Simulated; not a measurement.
# Phonon branches of BeSe

BeSe in the cubic space group F4̄3m, a = 5.181 Å. The phonons were computed with PBE by linear response on a 4 × 4 × 4 mesh of wavevectors. Acoustic and optical branches have colours of their own. The density of states beside it is slightly smoothed.

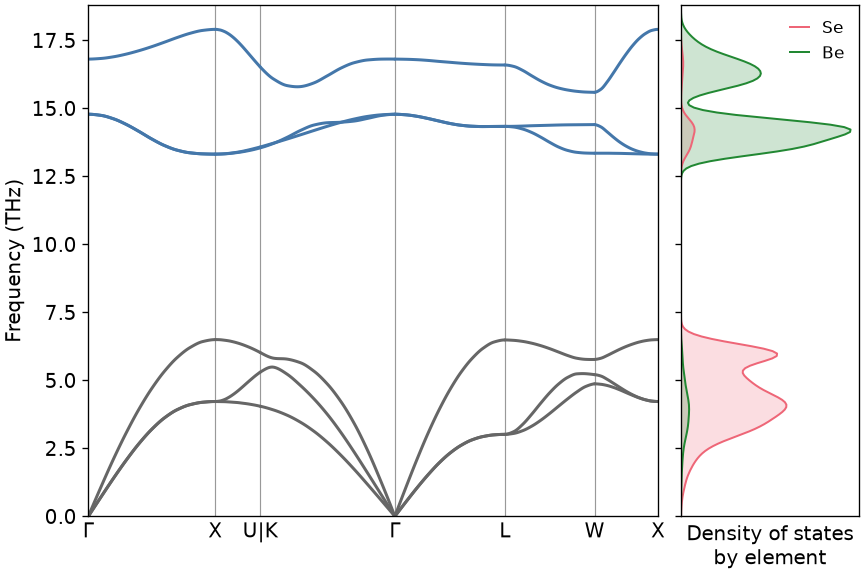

A gap from 6.50 to 13.32 THz parts the acoustic from the optical branches. Se has most of the kinetic energy under the gap (about 95 %), Be over it (about 95 %). The slopes of the acoustic branches next to Γ give speeds of sound towards X of 3.7 km/s for the two transverse waves and 5.6 km/s for the longitudinal one. With these modes the heat capacity at 300 K is 80 % of the Dulong–Petit value. Close to Γ the long-range electric field of the longitudinal optical vibrations matters: towards X the highest mode starts at 16.81 THz, while without that field no zone-centre mode would lie above 14.78 THz.

Cost of the run (DFPT phonons, PBE, BeSe, 2 atoms, k-mesh 8×8×8, cutoff 1197.3 eV, q-mesh 4×4×4): 18 min of wall time on 2 threads of Arm Neoverse N1, shared host.
